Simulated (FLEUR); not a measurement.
System: InP.

```
In P
1.0
     4.16811    0.00000    0.00000
    -2.08406    3.60969    0.00000
     0.00000    0.00000    6.83999
In P
2 2
Direct
  0.33333 0.66667 0.00020
  0.66667 0.33333 0.50020
  0.33333 0.66667 0.37480
  0.66667 0.33333 0.87480
```

Space group P6₃mc; a structure from a database of computed crystals, not necessarily the ambient phase.

Theory: Kohn-Sham DFT of a periodic cell, PBEsol, all-electron in FLEUR MaX-R8.1 (later development tree).

Question: What can the converged electron density tell about the bonding?

Answer: In–P (2.56 Å): the density is about 0.44 e/Å³ at the midpoint.

Question: Metal or insulator at this level of theory?

Answer: It is gapped, with a Kohn–Sham gap of 0.56 eV on the k-point mesh (the band edges may lie off the mesh, which would make the gap smaller).

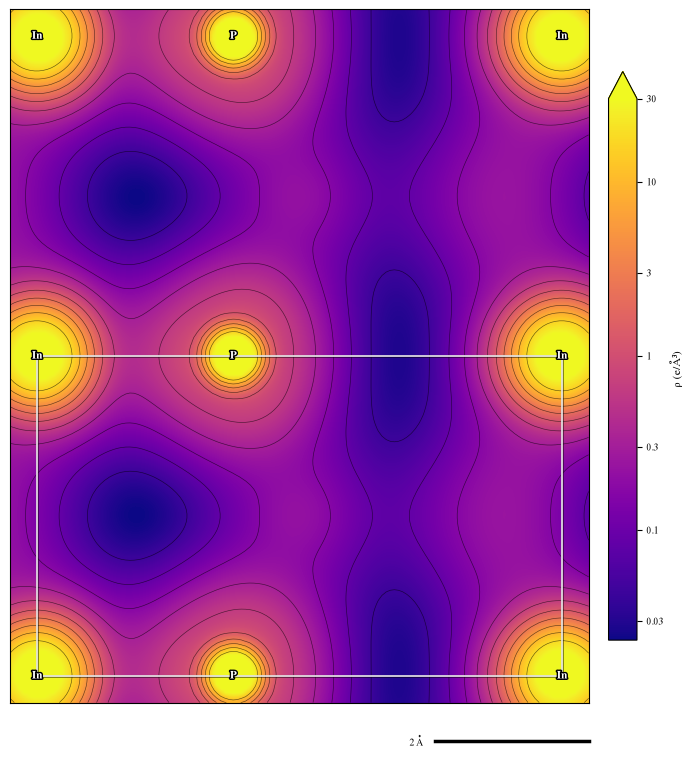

Computed electron density on the (11̄0) plane of the conventional cell. 

A run of the PBEsol single point behind this (4 atoms in its input) took 2.8 min (wall time) on 4 MPI ranks of AMD EPYC 9R45 (Zen 5). Launch command: `inpgen -f crystal.txt -profile fastHighL; mpirun -n 4 fleur_MPI -pe_per_kpt 1`. The host was shared, so the time is rough.
